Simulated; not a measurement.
# SnO₂: conductivity and thermopower by direction

SnO₂, tetragonal, space group P4₂/mnm (No. 136); a = 4.769 Å and c = 3.211 Å. The plot compares the c axis with directions perpendicular to it, at 300 K. Bands from the unnamed code (r²SCAN, 8 × 8 × 8 k-points) were interpolated to a fine mesh. Transport follows from them with one relaxation time τ for all states and with bands that stay as they are when carriers are added. The cell was relaxed with PBEsol.

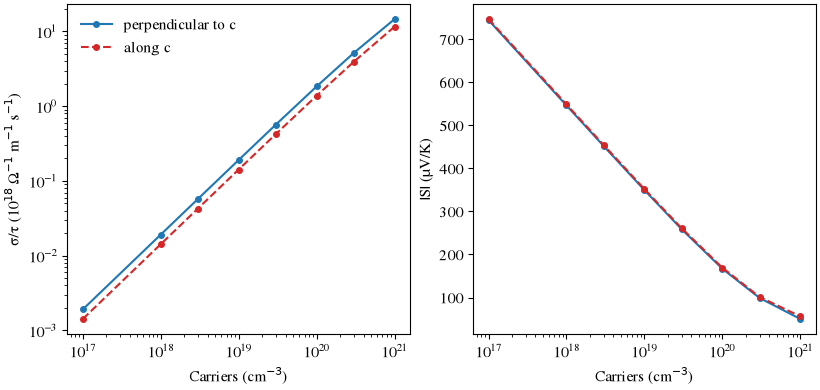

At 10²⁰ holes per cm³ σ/τ is 1.3 times as large perpendicular to c as along it, while |S| differs by 2 µV/K (167 perpendicular to c, 169 along it). The ratio is that of σ/τ; a relaxation time that depends on direction would change it. The bands have no spin–orbit coupling, which in a crystal with Sn shifts and splits the band edges somewhat.

Unless a measurement is named, the values are calculated.

Measured cost of this study's runs, whether or not they are used above (unnamed code, r2SCAN, SnO2, 12 atoms, k-mesh 6×6×6, cutoff 600 eV), all on 4 threads of Arm Neoverse V2, shared host:

| run | dense mesh | wall time |
| --- | --- | --- |
| SCF | – | 16 s |
| SCF, dense-mesh levels and bands, from a saved state | 8×8×8 | 36 s |
| SCF and states at listed k-points, from a saved state | – | 30 s |

Each time is that of one step. Some steps read the files of earlier runs, which need not all be listed here.
